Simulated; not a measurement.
# Charge state 0 of I_Cl in SrCl2 (Fm-3m)

How does the lattice of SrCl2 (Fm-3m) respond to I_Cl at charge 0, and which states lie at the filling edge? The model is a cell of 54 host atoms with 1 Cl taken out and 1 I put in.

Calculated with an electronic-structure code; plane-wave PAW DFT, PBEsol and HSE06; relaxation and single points of a defect supercell.

### 1. The structure

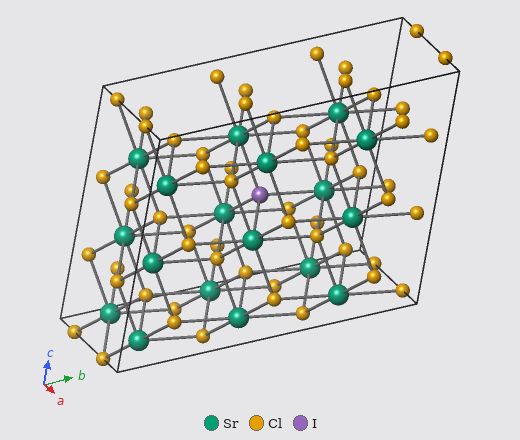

The cell as given, slightly off an axis (strontium teal, chlorine orange, iodine purple). Bonds to atoms that aren't drawn are left out. Some periodic images of atoms are drawn too.

The cell holds 54 atoms: 18 Sr, 35 Cl and 1 I. Cell: a = 9.769 Å, b = 14.653 Å, c = 14.653 Å, α = 60.0°, β = 60.0°, γ = 60.0°. It derives from SrCl2 (space group Fm-3m). Nearest the centre at fractional (0.625, 0.417, 0.417): I42 at 0.00 Å, Sr43 at 2.99 Å, Sr13 at 2.99 Å, Sr49 at 2.99 Å, Sr40 at 2.99 Å, Cl5 at 3.45 Å, Cl11 at 3.45 Å, Cl32 at 3.45 Å.

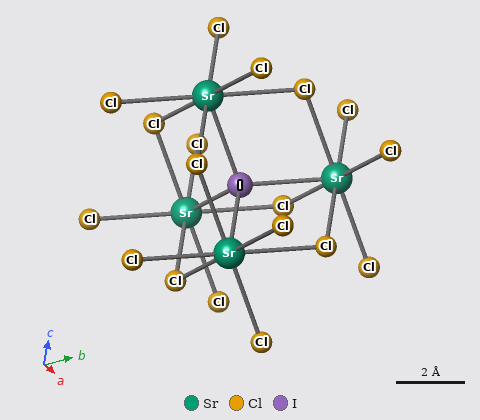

The atoms within 5 Å of the centre.

Structure file:

```xyz
54
Lattice="0.0000 6.9077 6.9077 10.3615 0.0000 10.3615 10.3615 10.3615 0.0000" Properties=species:S:1:pos:R:3 pbc="T T T"
Sr    0.0000    0.0000    0.0000
Cl    5.1807    5.1807    5.1807
Cl    1.7269    1.7269    1.7269
Sr    3.4538    3.4538    0.0000
Cl    8.6346    8.6346    5.1807
Cl    5.1807    5.1807    1.7269
Sr    6.9077    6.9077    0.0000
Cl   12.0884   12.0884    5.1807
Cl    8.6346    8.6346    1.7269
Sr    3.4538    0.0000    3.4538
Cl    8.6346    5.1807    8.6346
Cl    5.1807    1.7269    5.1807
Sr    6.9077    3.4538    3.4538
Cl   12.0884    8.6346    8.6346
Cl    8.6346    5.1807    5.1807
Sr   10.3615    6.9077    3.4538
Cl   15.5422   12.0884    8.6346
Cl   12.0884    8.6346    5.1807
Sr    6.9077    0.0000    6.9077
Cl   12.0884    5.1807   12.0884
Cl    8.6346    1.7269    8.6346
Sr   10.3615    3.4538    6.9077
Cl   15.5422    8.6346   12.0884
Cl   12.0884    5.1807    8.6346
Sr   13.8153    6.9077    6.9077
Cl   18.9961   12.0884   12.0884
Cl   15.5422    8.6346    8.6346
Sr    0.0000    3.4538    3.4538
Cl    5.1807    8.6346    8.6346
Cl    1.7269    5.1807    5.1807
Sr    3.4538    6.9077    3.4538
Cl    8.6346   12.0884    8.6346
Cl    5.1807    8.6346    5.1807
Sr    6.9077   10.3615    3.4538
Cl   12.0884   15.5422    8.6346
Cl    8.6346   12.0884    5.1807
Sr    3.4538    3.4538    6.9077
Cl    8.6346    8.6346   12.0884
Cl    5.1807    5.1807    8.6346
Sr    6.9077    6.9077    6.9077
Cl   12.0884   12.0884   12.0884
I     8.6346    8.6346    8.6346
Sr   10.3615   10.3615    6.9077
Cl   15.5422   15.5422   12.0884
Cl   12.0884   12.0884    8.6346
Sr    6.9077    3.4538   10.3615
Cl   12.0884    8.6346   15.5422
Cl    8.6346    5.1807   12.0884
Sr   10.3615    6.9077   10.3615
Cl   15.5422   12.0884   15.5422
Cl   12.0884    8.6346   12.0884
Sr   13.8153   10.3615   10.3615
Cl   18.9961   15.5422   15.5422
Cl   15.5422   12.0884   12.0884
```

Screening for the image-charge correction: ε∞ = 3.02, ε0 = 7.80, from a response run on this crystal (DFPT, PBEsol) at that run's own cell.

The cell's shortest repeat is 9.8 Å.

### 2. Relaxing the atoms, PBEsol

Random displacements of about 0.05 Å break the site symmetry at the start, so that the relaxation can reach a distorted minimum if there is one. Forces are taken at one point at (¼, ¼, ¼).

q0.relax/input.yaml reads:

```yaml
crystal:
  lattice:
    - [0.0, 3.45382961, 3.45382961]
    - [3.45382961, 0.0, 3.45382961]
    - [3.45382961, 3.45382961, 0.0]
  atoms:
    - { symbol: Sr, position: [0.0, 0.0, 0.0] }
    - { symbol: Cl, position: [0.75, 0.75, 0.75] }
    - { symbol: Cl, position: [0.25, 0.25, 0.25] }
  supercell: [2, 3, 3]
  defects: [{ substitution: { at: 41, symbol: I } }]
basis:
  ecutwfc: 420
  xc_grid: 2
hamiltonian:
  xc: pbesol
kpoints:
  mp_grid: { grid: [1, 1, 1], shift: [0.25, 0.25, 0.25] }
scf:
  occupations: { method: fixed }
  max_iter: 80
output:
  forces: true
  charged_corrections:
    epsilon: 3.02
    static_epsilon: 7.8
    defect_position: [0.625, 0.416667, 0.416667]
relax:
  f_tol: 0.02
  max_steps: 60
  random_displacement: { amplitude: 0.05, seed: 7786 }
checkpoint:
  write: "../q0.relax.run"
  compress: false
  write_wavefunctions: true
  write_every: 100000
```

Run with:

```bash
$ dft run input.yaml --threads 8 --pin off --max-ram 17899MiB --backend cpu --events-out ev --progress --plain --runs-dir out
```

Numbers of over 12 decimals in the logs are rounded to 6 here.

The log of the run:

```text
[... repeated set-up lines and file paths are left out, and long positions are rounded to six places ...]
Engine: dft, aarch64-unknown-linux-gnu
Pseudopotentials: kind: paw
Pseudopotential: Sr, paw, valence charge 10, recommended cutoff 420 eV (normal), Sr.paw
Pseudopotential: Cl, paw, valence charge 7, recommended cutoff 420 eV (normal), Cl.paw
Pseudopotential: I, paw, valence charge 17, recommended cutoff 420 eV (normal), I.paw
Functional definition: PBEsol
  exchange = pbesol_x
  correlation = pbesol_c
Crystal: 54 atoms, lattice volume = 1483.219 Å³
Basis set: ecut = 420 eV, 29085 PW (Γ), exchange–correlation on 144×200×200 points (8 copies of the dense FFT grid, shifted against one another)
Bands: 275, of which v1, the nominal top of the filled ones, is band 221 counted from 1 (220 counted from 0)
Symmetry: 1 space group operations
k-points: 1
Non-local potential: Sr, projectors of the file, l = 0: 3, l = 1: 2, l = 2: 2
Non-local potential: Cl, projectors of the file, l = 0: 2, l = 1: 2, l = 2: 2
Non-local potential: I, projectors of the file, l = 0: 2, l = 1: 2, l = 2: 2, l = 3: 2
PAW form: soft (Blöchl's): semilocal exchange-correlation on the pseudo side does not see the compensation charge
PAW frozen core: Sr, regenerated for the run's functional, and the local potential with it (the file was generated under x = pbe(κ = 0.804, μ = 0.219515), c = pbe(β = 0.066725))
PAW frozen core: Cl, regenerated for the run's functional, and the local potential with it (the file was generated under x = pbe(κ = 0.804, μ = 0.219515), c = pbe(β = 0.066725))
PAW frozen core: I, regenerated for the run's functional, and the local potential with it (the file was generated under x = pbe(κ = 0.804, μ = 0.219515), c = pbe(β = 0.066725))
PAW one-centre angular grid: Sr, 110 points (default); XC on 64 Gauss nodes
PAW one-centre angular grid: Cl, 110 points (default); XC on 64 Gauss nodes
PAW one-centre angular grid: I, 590 points (default); XC on 64 Gauss nodes
Initial density: superposition of atomic densities (neutral atoms: chi_scale 0, normalization atom), corrected by the library's trained network
Initial wavefunctions: pseudopotential atomic-orbital guess
Functional: x = pbesol(κ = 0.804, μ = 0.123457), c = pbesol(β = 0.046)
SCF iter   1: F=—  HF=-107553.874438 eV  |F-HF|=—  |Δ(HF+E_count)|=         —  Δρ=3.94e-3  dr2=3.41e-1  ethr=1.77e-3  ⟨swp⟩=8.0  Hψ=1163  notcnv=0  defer=51
preconditioner: auto → Resta (q_TF=auto, 2.230 Å⁻¹)  ε∞=2.9  [insulator: Δε(μ)=5.243 eV  Ē_g=14.098 eV  n_scr=280 (ndim 8)  ℏωp=19.2 eV  f_vac=0.085  ε∞_Penn≈2.9]
SCF iter   2: F=—  HF=-107553.789152 eV  |F-HF|=—  |Δ(HF+E_count)|=   8.53e-2  Δρ=1.38e-3  dr2=3.43e-2  ethr=7.72e-5  ⟨swp⟩=5.0  Hψ=446  notcnv=0  defer=53
SCF iter   3: F=—  HF=-107553.787645 eV  |F-HF|=—  |Δ(HF+E_count)|=   1.51e-3  Δρ=4.54e-4  dr2=2.42e-3  ethr=7.75e-6  ⟨swp⟩=4.0  Hψ=449  notcnv=0  defer=52
SCF iter   4: F=—  HF=-107553.789832 eV  |F-HF|=—  |Δ(HF+E_count)|=   2.19e-3  Δρ=4.90e-5  dr2=5.35e-5  ethr=5.48e-7  ⟨swp⟩=2.0  Hψ=385  notcnv=0  defer=52
SCF iter   5: F=—  HF=-107553.790015 eV  |F-HF|=—  |Δ(HF+E_count)|=   1.83e-4  Δρ=1.67e-5  dr2=7.69e-6  ethr=2.26e-9  ⟨swp⟩=3.0  Hψ=1149  notcnv=0
SCF iter   6: F=-107553.790034 eV  HF=-107553.790032 eV  |F-HF|=1.52e-6  |Δ(HF+E_count)|=   1.74e-5  Δρ=5.45e-6  dr2=7.50e-7  ethr=1.74e-9  ⟨swp⟩=2.0  Hψ=943  notcnv=0
SCF 1 converged in 6 iterations: F = -107553.790034 eV  dr2 = 7.50e-7
  greatest PAW one-centre occupation: 0.999 electrons in one spin orbital (limit 2), on the I atom at site 41 (counted from 0), in its partial waves of l = 2
relax step   1: F+E_penalty+E_count = -107553.79003379 eV  Δ(F+E_penalty+E_count) = +0.000e0 eV  max|allowed force component| = 9.615e-1 eV/Å  Δτ_max = 0.0000 Å  (6 SCF iters, dr2 threshold 1.00e-5 eV, accepted)
[... the SCF cycles and remarks between the steps are left out from here to the last step ...]
relax step   2: F+E_penalty+E_count = -107554.23995997 eV  Δ(F+E_penalty+E_count) = -4.499e-1 eV  max|allowed force component| = 2.617e-1 eV/Å  Δτ_max = 0.1975 Å  (6 SCF iters, dr2 threshold 5.78e-5 eV, accepted)
relax step   3: F+E_penalty+E_count = -107554.31764100 eV  Δ(F+E_penalty+E_count) = -7.768e-2 eV  max|allowed force component| = 8.046e-2 eV/Å  Δτ_max = 0.0888 Å  (5 SCF iters, dr2 threshold 4.28e-6 eV, accepted)
relax step   4: F+E_penalty+E_count = -107554.32603607 eV  Δ(F+E_penalty+E_count) = -8.395e-3 eV  max|allowed force component| = 1.818e-2 eV/Å  Δτ_max = 0.0253 Å  (5 SCF iters, dr2 threshold 4.80e-7 eV, accepted)
iter 1 solved again at ethr=5.81e-11 eV; its pass at ethr=3.10e-3 eV (dr2=2.57e-7 eV) is discarded
SCF iter   1: F=—  HF=-107554.325998 eV  |F-HF|=—  |Δ(HF+E_count)|=         —  Δρ=4.02e-6  dr2=2.57e-7  ethr=5.81e-11  ⟨swp⟩=1.0  Hψ=741  notcnv=0  defer=52
SCF iter   2: F=—  HF=-107554.326036 eV  |F-HF|=—  |Δ(HF+E_count)|=   3.77e-5  Δρ=2.42e-6  dr2=1.07e-7  ethr=5.81e-11  ⟨swp⟩=2.0  Hψ=449  notcnv=0  defer=52
SCF iter   3: F=-107554.326036 eV  HF=-107554.326036 eV  |F-HF|=1.01e-8  |Δ(HF+E_count)|=   1.67e-7  Δρ=5.13e-7  dr2=5.60e-9  ethr=2.26e-11  ⟨swp⟩=4.0  Hψ=825  notcnv=0
SCF 5 converged in 3 iterations: F = -107554.326036 eV  dr2 = 5.60e-9
relax step   5: F+E_penalty+E_count = -107554.32603614 eV  Δ(F+E_penalty+E_count) = -6.701e-8 eV  max|allowed force component| = 1.819e-2 eV/Å  Δτ_max = 0.0000 Å  (3 SCF iters, accepted)
NSCF: frozen V_eff on 1 k-points
the band table was solved once a step of the walk had ended and its energy, with any forces and stress, was formed, with the checks that follow a solve (1389 applications of the Hamiltonian). They found nothing against the state; [...]
SCF converged after 3 iterations
Free energy (F): -107554.326036 eV
Harris-Foulkes:  -107554.326036 eV  (|F-HF|=1.01e-8)
Internal energy: -107554.326036 eV  (E = F + TS)
E sigma→0 (E₀):  -107554.326036 eV
Fermi energy:    3.849578 eV
--- Per-component energies (eV) ---
  E_band       = -2866.138808
  E_kinetic    = 10259.702225
  E_local      = -22910.300085  (includes V_loc(G=0)·N_el)
  E_nonlocal   = 4584.591368
  E_hartree    = 6795.224603
  E_xc         = -6948.959023
  E_vxc        = -7314.094663  (∫ρ·V_xc dr)
  E_paw        = -74803.588936  (= ΣΔE_a)
  E_vpaw       = -1076.490382  (= ΣTr[D̂ρ^β])
  E_aug_tail   = 0.003273  (compensation charges beyond the density's cutoff)
  E_ewald      = -24536.574981
  E_core_change = 5.575519  (= ΣΔE_core)
  E_smearing   = -0.000000  (= −TS)
  E_closure    = -0.000000  (closes the sum)
  Σ components = -107554.326036   (vs F -107554.326036, Δ=0.00e0)
--- Forces (eV/Å), atoms counted from 1 ---
  atom   1  Sr    -0.00989167     0.00394740     0.00263987
  atom   2  Cl     0.00222436    -0.00053310     0.00003181
  [... 2 atoms left out ...]
  atom   5  Cl    -0.00021017    -0.00155606     0.00363539
  [... 5 atoms left out ...]
  atom  11  Cl     0.00170971     0.00298389     0.00040207
  [... 1 atom left out ...]
  atom  13  Sr    -0.00085712     0.00099877     0.00540657
  [... 15 atoms left out ...]
  atom  29  Cl     0.00917789    -0.00062745    -0.00002696
  [... 2 atoms left out ...]
  atom  32  Cl     0.00221665    -0.00012125    -0.00068796
  [... 5 atoms left out ...]
  atom  38  Cl    -0.00068664     0.00006605     0.00016434
  [... 1 atom left out ...]
  atom  40  Sr    -0.00069435    -0.00214888    -0.00111094
  [... 1 atom left out ...]
  atom  42  I     -0.01819373    -0.00397300    -0.00920658
  atom  43  Sr     0.00133870     0.00101505     0.00001921
  [... 5 atoms left out ...]
  atom  49  Sr    -0.00197234    -0.00054493    -0.00009703
  [... 5 atoms left out ...]
  max |Σ_I F_I| component: 6.08e-6 eV/Å
--- Band table (eV) ---
  k-point 0: bands = ["-38.8338", "-38.8336", "-38.8330", "-38.8292", [... 267 left out ...] "10.7794", "10.8022", "10.8259", "10.8744"]
--- Relaxed structure (5 steps of the walk, 5 accepted, 0 SCFs on fresh bases) ---
  F+E_penalty+E_count = -107554.32603614 eV   max|allowed force component| = 1.819e-2 eV/Å
  atoms:
    - { symbol: Sr, position: [-0.000313, -3.722437736445756e-5, -0.000326] }
    - { symbol: Cl, position: [0.382674, 0.245068, 0.244862] }
    [... 2 atoms left out ...]
    - { symbol: Cl, position: [0.369381, 0.246366, 0.587273] }
    [... 5 atoms left out ...]
    - { symbol: Cl, position: [0.369271, 0.587381, 0.246171] }
    [... 1 atom left out ...]
    - { symbol: Sr, position: [0.019609, 0.328327, 0.328352] }
    [... 15 atoms left out ...]
    - { symbol: Cl, position: [0.878643, 0.247126, 0.247005] }
    [... 2 atoms left out ...]
    - { symbol: Cl, position: [0.879384, 0.246479, 0.587278] }
    [... 5 atoms left out ...]
    - { symbol: Cl, position: [0.879358, 0.587575, 0.246296] }
    [... 1 atom left out ...]
    - { symbol: Sr, position: [0.493995, 0.329068, 0.328914] }
    [... 1 atom left out ...]
    - { symbol: I, position: [0.623012, 0.418558, 0.418028] }
    - { symbol: Sr, position: [0.490175, 0.328729, 0.682644] }
    [... 5 atoms left out ...]
    - { symbol: Sr, position: [0.490091, 0.683105, 0.328479] }
    [... 5 atoms left out ...]
```

Run time: 38 s. Hardware: 8 threads of Arm Neoverse V2, shared host; peak memory 2.5 GiB.

The steps of the relaxation:

```
step  energy less that of the first step (eV)  largest force component (eV/Å)
   1                                   0.0000                          0.9615
   2                                  -0.4499                          0.2617
   3                                  -0.5276                          0.0805
   4                                  -0.5360                          0.0182
   5                                  -0.5360                          0.0182
```

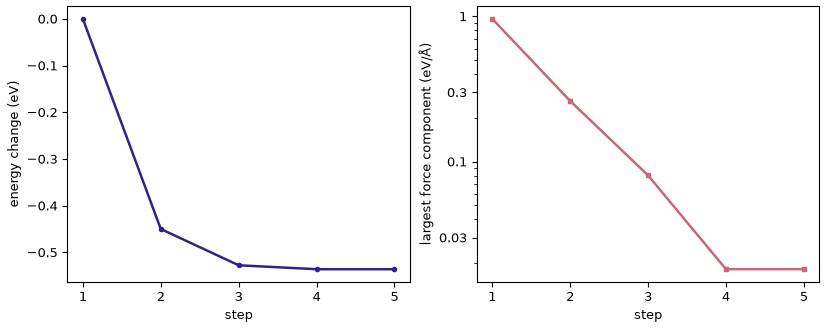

Energy and largest force along the relaxation.

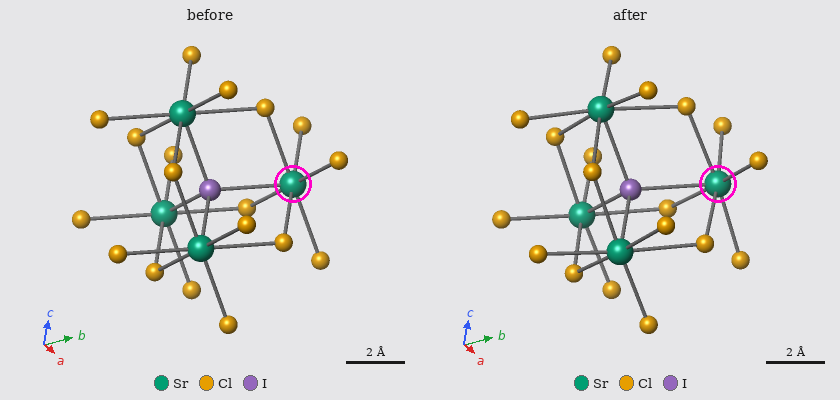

Before and after: the atoms that start within 5 Å of the centre. Sr49, which moves most, is ringed if it is among them.

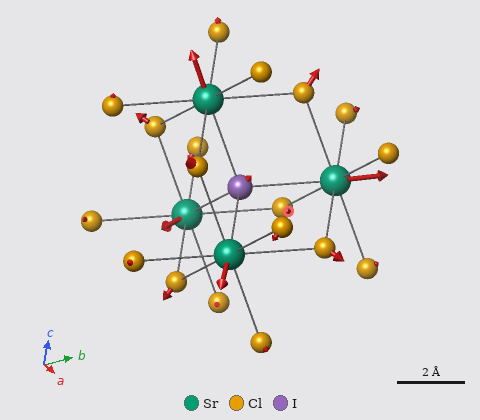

Displacements in the relaxation from the typed sites near the centre, exaggerated, the mean shift taken out; the longest in the cell stands for 0.19 Å.

The atoms that moved most (Å, from the sites as typed, ahead of the random displacement, the mean shift of all atoms taken out):

```
atom      dx      dy      dz  length
Sr49   0.116  -0.115   0.103   0.193
Sr43   0.113   0.102  -0.114   0.190
Sr13  -0.108   0.088   0.085   0.163
Sr40  -0.094  -0.083  -0.084   0.152
 Cl2  -0.109   0.004   0.003   0.109
Cl20   0.055  -0.058   0.052   0.095
 Cl8   0.054   0.050  -0.056   0.093
Cl14   0.090  -0.005  -0.004   0.090
```

The largest force component ends at 0.0182 eV/Å, within the tolerance of 0.02 eV/Å. The energy fell by 0.54 eV, counted from the randomly displaced start.

Neighbours of I42 at the end:

```
atom  distance (Å)
Sr13         3.164
Sr49         3.165
Sr43         3.166
Sr40         3.166
Cl14         3.515
Cl38         3.522
Cl32         3.525
Cl11         3.534
 Cl5         3.536
Cl29         3.548
```

(Continued in part 2 of 2.)

[Logs are printed without paths, hosts, clocks, repeated set-up lines and the standing remarks that a program may print on its own settings, such as how far it seeks lower states.]

[Hosts, paths, dates, database ids (printed as entryN), source tags and the programs' standing remarks are cut or masked in the printed files.]

[A defect's name tells the site on which it was built; relaxed atoms can leave that site.]

[For some hosts the program warned that the k-mesh of the response run may be too coarse for force constants and the static dielectric constant; such warnings are not shown here.]
